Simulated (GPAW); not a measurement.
# TlBr: how losses change with momentum transfer

TlBr, cubic, space group Pm3̄m (No. 221), a = 3.980 Å. GPAW computed the loss function with PBE in the random-phase approximation, with local fields, on 9 × 9 × 9 k-points and with Lorentzian lines of 0.30 eV full width. Each curve belongs to one momentum that the fast electron hands over, and is widened by a Gaussian of 0.8 eV, much as a spectrometer would do.

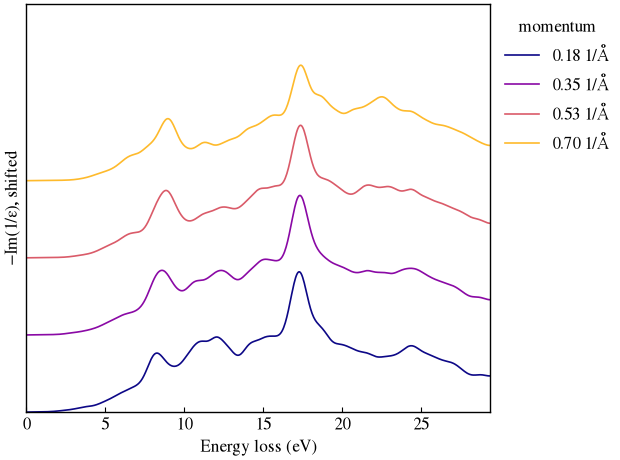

| momentum (1/Å) | highest point (eV) | its height |
| --- | --- | --- |
| 0.18 | 17.3 | 1.46 |
| 0.35 | 17.3 | 1.46 |
| 0.53 | 17.4 | 1.38 |
| 0.70 | 17.4 | 1.21 |

The highest point hardly moves, staying within 0.1 eV, while its height goes from 1.46 to 1.21. A lower peak shifts from 8.3 to 9.0 eV. The momentum points along a cube edge.

Small ripples in the curves can come from the mesh.

Measured cost of this study's runs, whether or not they are used above (GPAW, PBE, TlBr, 2 atoms, cutoff 500 eV), all on 1 thread of Arm Neoverse V1, shared host:

| run | k-mesh | local-field cutoff | wall time |
| --- | --- | --- | --- |
| SCF | 6×6×6 | – | 7.8 s |
| states at fixed density | 9×9×9 | – | 87 s |
| loss spectrum | 9×9×9 | 50 eV | 62 s |

Each time is that of one step. Some steps read the files of earlier runs, which need not all be listed here.
